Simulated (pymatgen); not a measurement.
# LiTiP₂O₇: powder lines of still and of vibrating atoms

LiTiP₂O₇ (space group C2, No. 5), with a = 6.605 Å, b = 8.310 Å, c = 4.611 Å and β = 103.9° (computed by DFT). The lines were computed for Cu Kα₁ radiation (1.5406 Å) by kinematic theory, once with the atoms at rest and then with B factors that average 1.53 Å², 3.06 Å² and 6.13 Å². Each pattern is scaled to its strongest line; the right panel compares each line with its height for atoms at rest, relative to the line at the lowest angle.

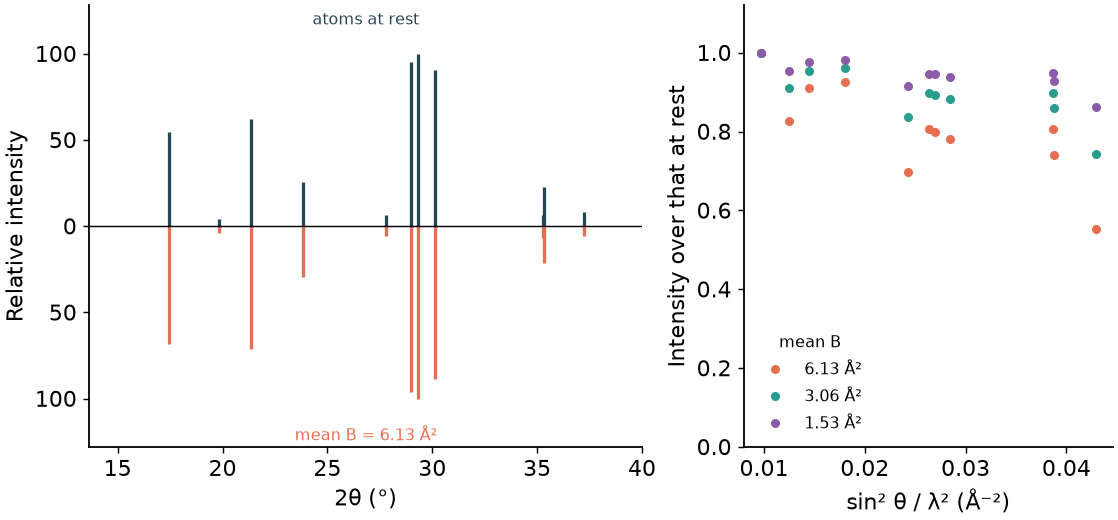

Thermal motion leaves every line where it is and weakens it by exp(−2B sin² θ/λ²), the more the higher the angle. (221̄) at 37.22°, the line at the highest angle that all runs share, keeps 55 % of its intensity when B averages 6.13 Å², measured against (110) at 17.45°. The formula with that mean B gives 67 %. The difference comes from the atoms' unlike B factors, which weigh differently in each line. The run says nothing on whether this crystal structure is the stable one.

Measured cost of the runs behind these results (pymatgen, X-ray powder pattern, LiTiP2O7): 4 runs, 1.6 to 1.7 s each, on 1 thread of Arm Neoverse V1, shared host.
